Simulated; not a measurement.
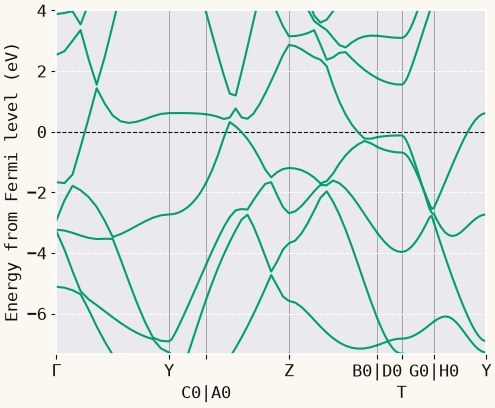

Band structure. Energies are counted from the Fermi level.

Input of the run:

```
crystal:
  lattice:
    - [0.0, 2.4126182791, 3.2056214139]
    - [2.2668988724, 0.0, 3.2056214139]
    - [2.2668988724, 2.4126182791, 0.0]
  atoms:
    - { symbol: P, position: [0.0, 0.5, 0.0] }
    - { symbol: P, position: [0.5, 0.0, 0.5] }
    - { symbol: "N", position: [0.5, 0.5, 0.5] }
basis:
  ecutwfc: 420
kpoints:
  mp_grid: { grid: [16, 16, 16] }
  band_path:
    path:
      - [[0.0, 0.0, 0.0], [0.5, 0.0, 0.5], [0.5, 0.15430753, 0.65430753]]
      - [[0.5, 0.84569247, 0.34569247], [0.5, 0.5, 0.0], [0.89156409, 0.5, 0.39156409]]
      - [[0.10843591, 0.5, 0.60843591], [0.0, 0.5, 0.5], [0.19143456, 0.69143456, 0.5]]
      - [[0.80856544, 0.30856544, 0.5], [0.5, 0.0, 0.5]]
    npoints: 14
hamiltonian:
  xc: pbe
scf:
  occupations: { method: gaussian, width: 0.1 }
  n_extra_bands: 7
output:
  forces: true
  stress: true
  eigenvalues: true
  populations: true
  dos: { projected: true, de: 0.02, nscf_kmesh: { grid: [20, 20, 20] } }
  bader: true
  write_density: true
  write_potential: true
  elf: true
  volumetric_format: npy
```

Run as:
```bash
dft run input.yaml --threads 1 --pin off --max-ram 2560MiB --backend cpu --events-out ev --progress --plain --runs-dir out
```

Q: Metal, semiconductor or insulator?

A: A metal: 2 bands cross the Fermi level along this path.

Q: Which levels at Γ lie nearest to the Fermi level?

A: At Γ the nearest levels lie 1.67 eV below and 2.54 eV above the Fermi level.

Q: On which lines of the path do bands cross the Fermi level?

A: Bands cross the Fermi level on Γ–Y, A0–Z, Z–B0 and H0–Y, and not on Y–C0, D0–T and T–G0.

The structure is an invented one, so it need not be a known or stable phase. The electron count is odd and the run has no spin polarisation, so a magnetic state may lie lower.

The PBE single point behind this (3 atoms in its input) took 50 s of wall time on one thread of Arm Neoverse V2, with a peak memory of 0.64 GiB. The host was shared with other jobs. The program was a development build.
